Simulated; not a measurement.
# CaO (Fm-3m): V_Ca-I_O, q = +1, part 2 of 2

How does the lattice of CaO (Fm-3m) respond to V_Ca-I_O at charge +1, and which states lie at the filling edge? The model is a cell of 54 host atoms with 1 site emptied and I put on another atom's site.

Plane-wave PAW DFT, r2SCAN; relaxation and single points of a defect supercell at fixed charge in a uniform background.

So far: The structure; Relaxing the atoms, r2SCAN.

**2. Relaxing the atoms, r2SCAN (continued)**

Level of this step: plane-wave PAW DFT, r2SCAN; relaxation of all atoms of a defect supercell at fixed charge in a uniform background; PAW set soft_1.

Step by step:

```csv
step,energy less that of the first step (eV),largest force component (eV/Å)
1,0.0000,7.8576
2,-4.7042,2.9400
3,-6.1606,2.2594
4,-6.8772,1.8883
5,-7.3644,1.6353
6,-7.7763,1.8067
7,-8.1698,1.7426
8,-8.5056,1.4144
9,-8.7609,0.8366
10,-8.9050,0.2479
11,-8.9153,0.1370
12,-8.9189,0.0210
13,-8.9191,0.0077
```

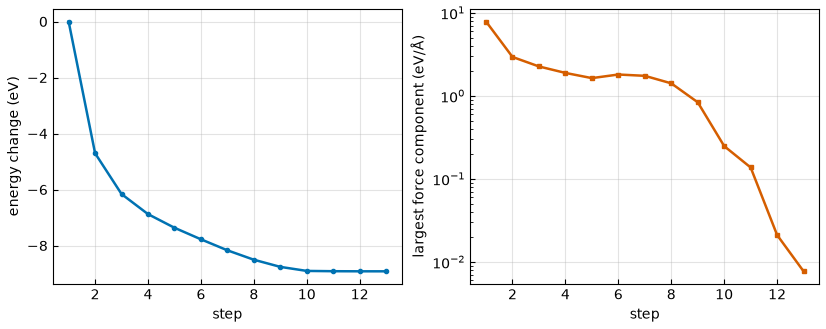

Energy and largest force along the relaxation.

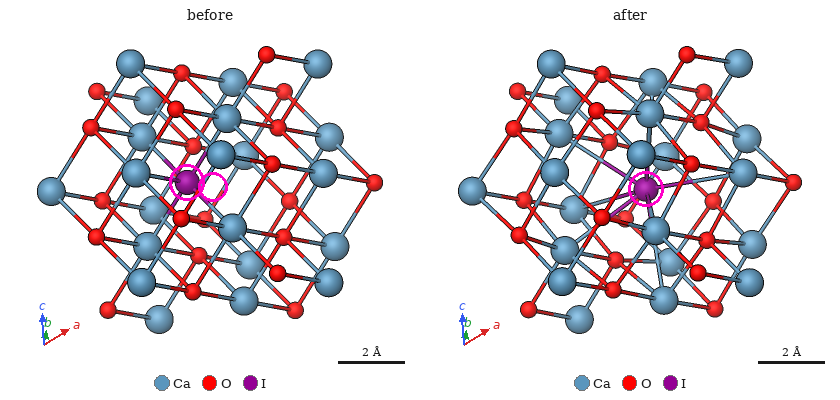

Before and after: the atoms that start within 5 Å of the centre. I28, which moves most, is ringed if it is among them. A ring with no atom in it marks the empty centre.

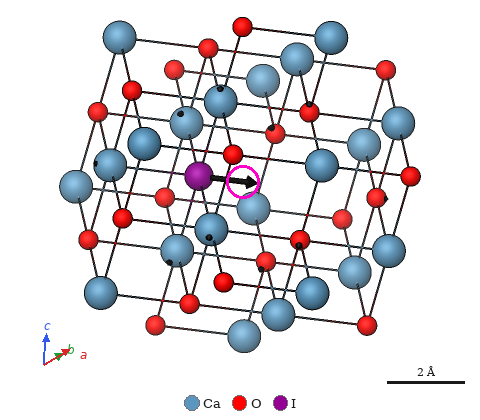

Displacements in the relaxation from the typed sites near the centre, scaled, the mean shift taken out; the longest in the cell stands for 1.77 Å. A ring marks the centre wherever it is empty.

The atoms that moved most (Å, from the sites as typed, ahead of the random displacement, the mean shift of all atoms taken out):

| atom | dx | dy | dz | length |
| --- | --- | --- | --- | --- |
| I28 | -0.003 | -0.002 | 1.775 | 1.775 |
| O34 | 0.201 | -0.001 | -0.052 | 0.207 |
| O46 | -0.001 | 0.200 | -0.052 | 0.207 |
| O32 | 0.000 | -0.200 | -0.050 | 0.206 |
| O44 | -0.199 | 0.000 | -0.050 | 0.206 |
| Ca45 | -0.186 | -0.001 | -0.053 | 0.193 |
| Ca33 | -0.001 | -0.186 | -0.052 | 0.193 |
| Ca47 | 0.000 | 0.185 | -0.051 | 0.192 |

The largest force component ends at 0.0077 eV/Å, within the tolerance of 0.02 eV/Å. The energy fell by 8.92 eV, counted from the randomly displaced start.

Neighbours of the ideal centre at the end:

```csv
atom,distance (Å)
I28,0.580
O34,2.841
O32,2.841
O46,2.842
O44,2.842
Ca35,2.867
Ca47,2.867
Ca33,2.869
Ca45,2.869
```

**3. Single point on the relaxed structure**

Defect states can disperse in a cell of this size, so the energy is taken again at a 2×2×2 shifted mesh, on the relaxed structure. This run also reports how far each state near the gap is spread, and the spin density at the nuclei.

The sampling is now a 2×2×2 shifted mesh.

qp1_M2.point/input.yaml reads:

```yaml
crystal:
  checkpoint: "../qp1_M2.relax.run"
  host: checkpoint
total_charge: 1
basis:
  ecutwfc: 500
  xc_grid: 2
hamiltonian:
  xc: r2scan
  pseudopotentials: { kind: paw, paw: { folder: soft_1 } }
kpoints:
  mp_grid: { grid: [2, 2, 2], shift: [0.5, 0.5, 0.5] }
magnetization:
  spin_polarized: true
  initial_magnetization: 2
  spin_locking: { lock_magnetization: hard }
scf:
  occupations: { method: fermi_dirac, width: 0.01 }
  max_iter: 80
output:
  forces: true
  eigenvalues: true
  charged_corrections:
    epsilon: 3.85
    static_epsilon: 16.67
    defect_position: [0.583333, 0.583333, 0.416667]
  eigenstates: { localisation: true }
  populations: true
  efg: {}
checkpoint:
  read: "../qp1_M2.relax.run"
  write: "../qp1_M2.point.run"
  compress: false
  write_wavefunctions: false
  write_every: 100000
```

Command:

```
dft run input.yaml --threads 4 --pin off --max-ram 15073MiB --backend cpu --events-out ev --progress --plain --runs-dir out
```

Numbers of over 12 decimals in the logs are rounded to 6 here.

Log:

```text
[...]
crystal.checkpoint: the structure is that of <dir>, a `relax` run, at its step 13: its result, under r2scan at a charge of 1 e; 53 atoms read, 0 with a starting moment; crystal.structure_sha256 for this input is
I: output.efg is read without spin–orbit coupling, which moves field gradients at and beside such atoms by some per cent and up to a factor of two; PAW files take it under magnetization.noncollinear and magnetization.spin_orbit
[...]
Crystal: 53 atoms, lattice volume = 744.345 Å³
Basis set: ecut = 500 eV, 18883 PW (Γ), exchange–correlation on 150×150×150 points (8 copies of the dense FFT grid, shifted against one another)
Bands: 270, of which v1, the nominal top of the filled ones, is band 216 counted from 1 (215 counted from 0)
Symmetry: 1 space group operations
[...]
k-points: 4 of 8 (time reversal used)
[...]
Stability of the state it starts from, as read at its close in the collinear treatment: not read, because the mixer in use, unlike msr1, does not test its closes by its own steps (another_mixer); its run was given moments
Starting moments: Σ|m| = 2 μB on 53 of 53 sites; this step starts from the density that it was given
[...]
SCF iter   9: F=-69778.572384 eV  HF=-69778.572384 eV  |F-HF|=1.89e-9  |Δ(HF+E_count)|=   7.26e-9  Δρ=7.25e-7 (↑6.98e-7 ↓7.25e-7)  dr2=1.17e-8  dr2_τ=1.62e-10  dr2_m=5.91e-11  M=2.000 μB ∫|m|=2.283 μB  ethr=1.25e-11  ⟨swp⟩=3.0  Hψ=4719  notcnv=0
SCF 1 converged in 9 iterations: F = -69778.572384 eV  dr2 = 1.17e-8
[...]
this state was not tested for a lower state beside it, because the mixer in use, unlike msr1, does not test its closes by its own steps (another_mixer; see scf.mixing.algorithm and scf.lower_state_search)
SCF converged after 9 iterations
Magnetization: 2.0000 μB (217.0000 up, 215.0000 down)
Absolute magnetization: 2.2823 μB (∫|ρ↑−ρ↓|, with the PAW one-centre terms)
[...]
Per-site moments (μB) at R_I (Å): [(4.688111482531479e-5, 0.921735), (0.00162684, 0.987451), (9.787667608335096e-5, 0.987382), [... 50 left out ...]
Free energy (F): -69778.572384 eV
[...]
Internal energy: -69778.572384 eV  (E = F + TS)
E sigma→0 (E₀):  -69778.572384 eV
Fermi energy:    8.627303 (↑ 9.890812, ↓ 8.520912) eV
[...]
--- Forces (eV/Å), atoms counted from 1 ---
  atom   1  Ca     0.00441715     0.00421882     0.02777197
  atom   2  O      0.00083143     0.00016807    -0.00033986
  [... 25 atoms left out ...]
  atom  28  I      0.00416955     0.00161587    -0.00079919
  [... 1 atom left out ...]
  atom  30  O      0.00893008     0.00836777    -0.00123368
  [... 1 atom left out ...]
  atom  32  O     -0.00073470     0.00311982    -0.00099258
  atom  33  Ca     0.00961780     0.01432280     0.01225203
  atom  34  O     -0.00233345     0.00611913     0.00732480
  atom  35  Ca    -0.01466890    -0.00488253    -0.00067068
  [... 8 atoms left out ...]
  atom  44  O      0.00078595    -0.00119731    -0.00121851
  atom  45  Ca     0.01499653     0.01135753     0.01139118
  atom  46  O      0.00453456    -0.00076750     0.00777483
  atom  47  Ca    -0.00612690    -0.01557079    -0.00166327
  [... 6 atoms left out ...]
  max |Σ_I F_I| component: 6.05e-2 eV/Å
--- PAW observables at the nuclei: V_zz in 10²¹ V/m², potentials from the cell's mean, atoms counted from 1 ---
  [... 54 lines on atoms farther from the defect left out ...]
  atom  28  I  V_zz =   -38.274107   η = 0.0006   by run symmetry: allowed
            electrostatic potential = -8888.292765 V   contact ρ = 1714875.688145 e/Å³   contact ρ_s (e/Å³): all electrons +0.101289, valence -1.087692
  [... 2 lines on atoms farther from the defect left out ...]
  atom  30  O  V_zz =    +0.761056   η = 0.4617   by run symmetry: allowed
[...]
atom  32  O  V_zz =    +5.543249   η = 0.0831   by run symmetry: allowed
[...]
atom  33  Ca V_zz =    +3.046256   η = 0.2280   by run symmetry: allowed
[...]
atom  34  O  V_zz =    +5.395296   η = 0.0855   by run symmetry: allowed
[...]
atom  35  Ca V_zz =    +3.082901   η = 0.2279   by run symmetry: allowed
[...]
atom  44  O  V_zz =    +5.545505   η = 0.0831   by run symmetry: allowed
[...]
atom  45  Ca V_zz =    +3.043823   η = 0.2270   by run symmetry: allowed
[...]
atom  46  O  V_zz =    +5.397727   η = 0.0854   by run symmetry: allowed
[...]
atom  47  Ca V_zz =    +3.081450   η = 0.2278   by run symmetry: allowed
[...]
--- Charged-cell corrections in eV (Makov–Payne, q = +1.000 e, ε = 3.850 of the electrons, 16.670 with the ions) ---
[...]
E_corr1          = +0.595995  (monopole, q²α_M/2εL)
  F Makov-Payne    = n/a  (the rows are of the electrons' constant alone; dft place-levels tells what screens the charge)
[...]
--- Band table (eV; the first three rows and the last of 8) ---
[...]
[... further k-points left out ...]
--- Löwdin populations: 53 sites ---
  site symbol       q [e]    m [muB]
     0     Ca      8.3272    -0.0001
     1      O      7.3623     0.0018
  [... 25 atoms left out ...]
    27      I     16.7840     0.7485
  [... 1 atom left out ...]
    29      O      7.3620     0.0066
  [... 1 atom left out ...]
    31      O      7.2206     0.3001
    32     Ca      8.3435     0.0021
    33      O      7.2239     0.2947
    34     Ca      8.3435     0.0022
  [... 8 atoms left out ...]
    43      O      7.2206     0.3002
    44     Ca      8.3435     0.0021
    45      O      7.2238     0.2948
    46     Ca      8.3435     0.0022
  [... 6 atoms left out ...]
  spilling = 0.017744 (of n_electrons = 432.000000)
```

Elapsed: 4.1 min, on 4 threads of Arm Neoverse V1, shared host; peak memory 5.2 GiB; 15 min of CPU time.

The column dr2 measures how far the density is from self-consistency, as an energy; F and HF (Harris–Foulkes) agree once it is small.

Under r2SCAN at a 2×2×2 shifted mesh the largest force component on this structure is 0.03 eV/Å.

From eigenstates.tsv, first k-point; energies on the run's zero. The participation number counts the atoms that a state is spread over, of 53; bands count from 0.

| spin | band | energy (eV) | occupation | participation | largest share on | share |
| --- | --- | --- | --- | --- | --- | --- |
| down | 209 | 7.255 | 1.00 | 15.9 | O50 | 0.16 |
| down | 210 | 7.286 | 1.00 | 17.6 | O50 | 0.18 |
| down | 211 | 7.362 | 1.00 | 15.2 | O50 | 0.21 |
| down | 212 | 7.463 | 1.00 | 22.1 | O51 | 0.07 |
| down | 213 | 7.472 | 1.00 | 24.4 | O50 | 0.10 |
| down | 214 | 7.811 | 1.00 | 7.7 | O50 | 0.23 |
| down | 215 | 9.209 | 0.00 | 5.6 | I28 | 0.33 |
| down | 216 | 9.237 | 0.00 | 5.6 | I28 | 0.33 |
| down | 217 | 11.813 | 0.00 | 9.6 | Ca29 | 0.23 |
| down | 218 | 12.307 | 0.00 | 41.6 | Ca5 | 0.04 |
| down | 219 | 12.361 | 0.00 | 43.8 | Ca5 | 0.03 |
| up | 211 | 7.308 | 1.00 | 21.2 | O53 | 0.09 |
| up | 212 | 7.425 | 1.00 | 22.7 | O51 | 0.07 |
| up | 213 | 7.431 | 1.00 | 18.5 | O20 | 0.08 |
| up | 214 | 7.553 | 1.00 | 2.7 | O50 | 0.59 |
| up | 215 | 8.015 | 1.00 | 5.6 | I28 | 0.34 |
| up | 216 | 8.046 | 1.00 | 5.8 | I28 | 0.33 |
| up | 217 | 11.761 | 0.00 | 9.5 | Ca29 | 0.23 |
| up | 218 | 12.277 | 0.00 | 40.9 | Ca33 | 0.04 |
| up | 219 | 12.355 | 0.00 | 44.0 | Ca5 | 0.03 |
| up | 220 | 12.373 | 0.00 | 43.7 | Ca31 | 0.04 |
| up | 221 | 12.787 | 0.00 | 41.4 | Ca29 | 0.04 |

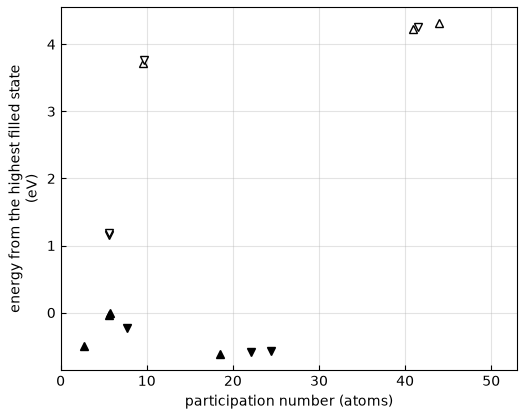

States next to the filling edge at the first k-point: energy against spread. Filled marks are occupied, open marks empty; triangles up and down are the spins.

Under r2SCAN at the first k-point of a 2×2×2 shifted mesh, the highest filled state is spin up, spread over 6 of 53 atoms, and the lowest empty one, 1.16 eV above it, is spin down, spread over 6 of 53 atoms.

Valence electrons by atom (Löwdin), nearest atoms first, with the excess over far atoms of the same element, which can also hold differences between inequivalent host sites (the log counts sites from 0):

| atom | distance from the centre (Å) | electrons | excess |
| --- | --- | --- | --- |
| I28 | 0.58 | 16.784 | - |
| O34 | 2.84 | 7.224 | -0.139 |
| O32 | 2.84 | 7.221 | -0.142 |
| O46 | 2.84 | 7.224 | -0.139 |
| O44 | 2.84 | 7.221 | -0.142 |
| Ca35 | 2.87 | 8.344 | 0.011 |
| Ca47 | 2.87 | 8.344 | 0.011 |
| Ca33 | 2.87 | 8.344 | 0.011 |

The largest moments in the atoms' spheres: I28 0.47, O44 0.29, O32 0.29, O46 0.28, O34 0.28, O6 0.02 μB.

Contact couplings A = (2/3) μ0 ge μB gN μN ρs / (2S h), for each element's most abundant magnetic isotope:

```
atom  isotope  distance from the centre (Å)  contact spin density (e/Å³)  A (MHz)
 O44      17O                          2.84                        0.806    -36.2
 O32      17O                          2.84                        0.805    -36.1
 O46      17O                          2.84                        0.793    -35.6
 O34      17O                          2.84                        0.792    -35.6
 I28     127I                          0.58                        0.101      6.8
 Ca7     43Ca                          4.98                        0.208     -4.6
Ca19     43Ca                          4.98                        0.208     -4.6
Ca11     43Ca                          4.98                        0.206     -4.6
Ca23     43Ca                          4.98                        0.206     -4.6
  O6      17O                          5.98                       0.0524     -2.4
```

From the caveats of place-levels on the r2SCAN run of this state at a 2×2×2 shifted mesh, each cut to its opening words:

- charge +1 (2 μB): it parts from the run at its places by a charge that spreads by about 1.5 Å along one vector (1.4 Å or more is wide), by its potential at epsilon 3.85, taken [...]
- charge +1 (2 μB): its alignment with the host at atomic sites is doubtful: the cell is too small to show whether the defect's potential has decayed: take a larger one
- charge +1 (2 μB): the far atoms show a dipole or second moment of the defect's charge, for which the correction takes or leaves out 5.325 eV: further moments aren't read, and [...]
- charge +1 (2 μB): flagged: stability check not made

**4. What came out**

```json
{
 "charge": "+1",
 "total moment": "2.00 μB, locked in the input",
 "energy gained in the first finished relaxation of this state as set up": "8.92 eV, from the randomly displaced start",
 "largest displacement from the ideal sites": "1.77 Å",
 "atoms nearest to the centre": "I 0.58, O 2.84, O 2.84, O 2.84, O 2.84, Ca 2.87, Ca 2.87, Ca 2.87, Ca 2.87 Å",
 "correction by place-levels, image charge and alignment (r2SCAN)": "0.29 eV",
 "highest filled state at the first k-point": "spin up, spread over 6 of 53 atoms",
 "lowest empty state at the first k-point": "1.16 eV above it, spin down, spread over 6 of 53 atoms",
 "largest moment in an atom's sphere": "0.47 μB on I28",
 "largest contact hyperfine coupling": "-36 MHz (17O, O44)"
}
```

What this shows: At charge +1 the cell relaxes by 8.92 eV from its start (a figure that depends in part on that start) in its first finished relaxation; after the last one (r2SCAN) atoms stand up to 1.77 Å from the ideal sites; at the first k-point the highest filled state is spread over 6 of 53 atoms and the lowest empty one lies 1.16 eV above it. place-levels (r2SCAN) holds charge +1 at 2 μB (lowest) and 0 μB (0.07 eV over the lowest), and puts (+1/0) at 0.96 eV (no change of the lowest state) above the valence top, with a gap of 4.20 eV. The energy fell by 8.919 eV from the randomly displaced start; against the sites as typed, I28 ends farthest off, by 1.77 Å, once the mean shift is taken out. Against a neutral run at the same places, place-levels reads the difference in charge as wide (1.47 Å where it is widest against the cell, wide from 1.44 Å); the carrier so read can be that of either run. Limits: r2SCAN makes the gap too small and tends to spread out bound carriers; spin–orbit coupling, which can matter with heavy atoms, is left out.

[Logs are printed without paths, hosts, clocks, repeated set-up lines and the standing remarks that a program may print on its own settings, such as how far it seeks lower states.]

[Hosts, paths, dates, database ids (printed as entryN), source tags and the programs' standing remarks are cut or masked in the printed files.]

[A defect's name tells the site on which it was built; relaxed atoms can leave that site.]

[For some hosts the program warned that the k-mesh of the response run may be too coarse for force constants and the static dielectric constant; such warnings are not shown here.]
